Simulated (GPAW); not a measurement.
System: Ca.

Input

```
from ase.calculators.mixing import SumCalculator
from ase.dft.bandgap import bandgap
from ase.io import read, write
from ase.units import Bohr, GPa
from dftd4.ase import DFTD4
from gpaw import GPAW, PW, setup_paths
from gpaw.elf import elf_from_dft_calculation

setup_paths.insert(0, '.')

atoms = read('Ca.xyz')

calc = GPAW(mode=PW(600),
            xc='PBEsol',
            kpts={'size': (9, 9, 9), 'gamma': True},
            occupations={'name': 'improved-tetrahedron-method'},
            nbands=12,
            convergence={'density': 1e-05, 'energy': 1e-05},
            maxiter=150,
            txt='gpaw.txt')
atoms.calc = SumCalculator([calc, DFTD4(method='pbesol')])
energy = atoms.get_potential_energy()
forces = atoms.get_forces()
stress = atoms.get_stress()
calc.write('gs.gpw')
write('result.traj', atoms)
print(f'Energy: {energy:.6f} eV')
print('Forces (eV/A):')
print(forces.round(4))
print('Stress (GPa):', (stress / GPa).round(3))
print('Fermi level:', round(calc.get_fermi_level(), 4), 'eV')
print(f'Gap: {bandgap(calc)[0]:.4f} eV, direct: {bandgap(calc, direct=True)[0]:.4f} eV')

# fields on the real-space grid
write('density.cube', atoms, data=calc.get_pseudo_density() * Bohr**3)
write('potential.cube', atoms, data=calc.get_electrostatic_potential())
write('elf.cube', atoms, data=elf_from_dft_calculation(calc).data)
```

Command:

```sh
gpaw-setup -f PBEsol Ca
OMP_NUM_THREADS=1 python run.py
```

Below, planes, directions and counts refer to the conventional cell (a = 4.53 Å, b = 4.53 Å, c = 4.51 Å, α = 90.00°, β = 90.00°, γ = 90.00°).

Space group I4/mmm; a structure from a database of computed crystals, not necessarily the ambient phase; computed pressure about −2 GPa in this cell.

Level of theory: Kohn-Sham DFT of a periodic cell, PBEsol with D4, PAW data sets made by gpaw-setup for the functional (GPAW).

### What can the converged valence pseudo-density and electron localisation function tell about the bonding?

Ca–Ca (3.91 Å): ρ at the midpoint is about 0.05 e/Å³; the ELF is about 0.30 at the midpoint: no localised pair shows between them.

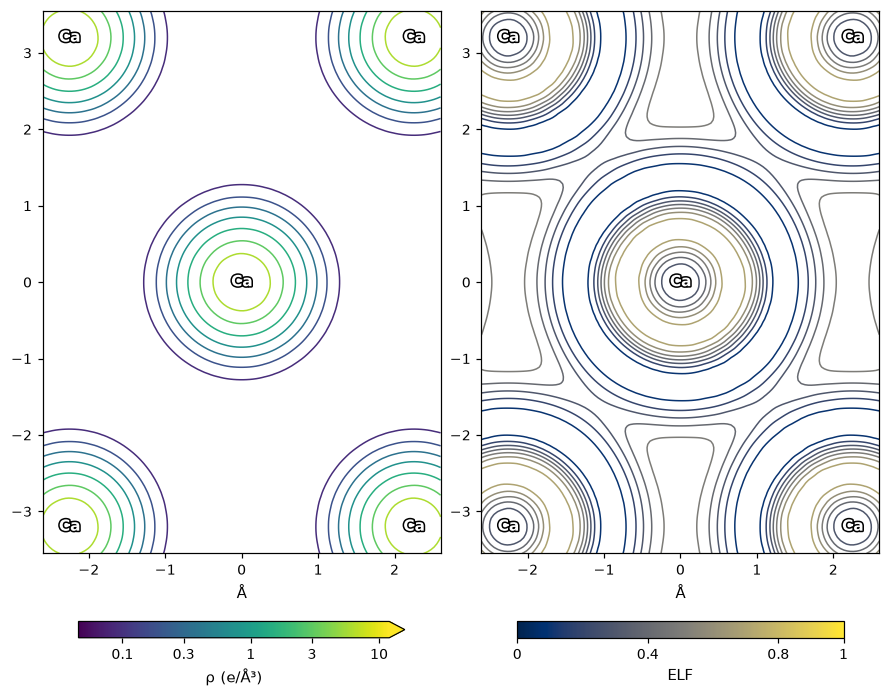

Computed valence pseudo-density and electron localisation function on the (11̄0) plane of the conventional cell, in this order. 

In a PAW calculation such maps are meaningful between the atoms, not at the nuclei.

Cost: the GPAW run behind this took 22 s (wall time) on one thread of Arm Neoverse V2. The host was shared with other jobs, which can slow a run.
